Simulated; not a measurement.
# AlGaP₂: Seebeck coefficient, conductivity and power factor with electrons

AlGaP₂ (space group P4̄m2, No. 115), a = 3.859 Å and c = 5.452 Å, at 300 K. Bands from the unnamed code (PBEsol, 16 × 16 × 12 k-points) were interpolated to a fine mesh. The curves assume rigid bands and one relaxation time τ for all carriers.

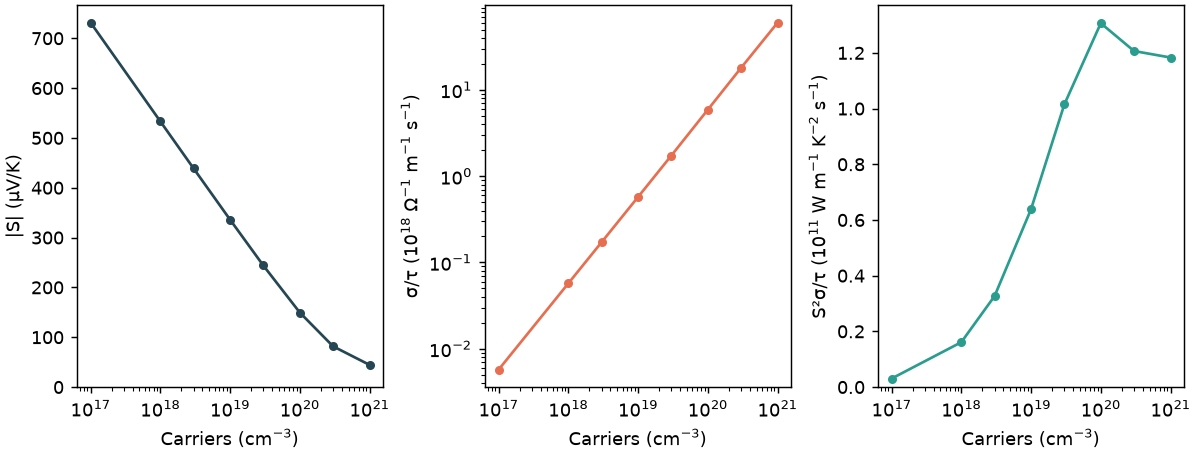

More electrons conduct better but lower |S|; S²σ weighs the two. Of the dopings shown, 10²⁰ cm⁻³ gives the largest S²σ/τ, 1.31 × 10¹¹ W m⁻¹ K⁻² s⁻¹, with |S| = 150 µV/K. To turn this into a power factor one needs τ, which these bands don't give: with τ = 10 fs it would be 13 µW cm⁻¹ K⁻². Dopants may not dissolve in such amounts. The run says nothing on whether this crystal structure is the stable one.

Unless a measurement is named, the values are calculated.

Wall times in the study that this comes from, which may hold more runs than are used here (unnamed code, PBEsol, AlGaP2, 4 atoms, cutoff 420 eV), all on 2 threads of Intel Xeon Platinum 8581C at 2.30GHz (Emerald Rapids), shared host:

| run | k-mesh | dense mesh | runs | wall time |
| --- | --- | --- | --- | --- |
| SCF | 6×6×4 | – | 1 | 1.6 s |
| cell relaxation | 8×8×6 | – | 3 | 5.5 to 14 s each |
| SCF | 8×8×6 | – | 1 | 2.5 s |
| SCF, dense-mesh levels and bands, from a saved state | 8×8×6 | 16×16×12 | 1 | 13 s |
| SCF and states at listed k-points, from a saved state | 8×8×6 | – | 3 | 3.8 to 9.9 s each |
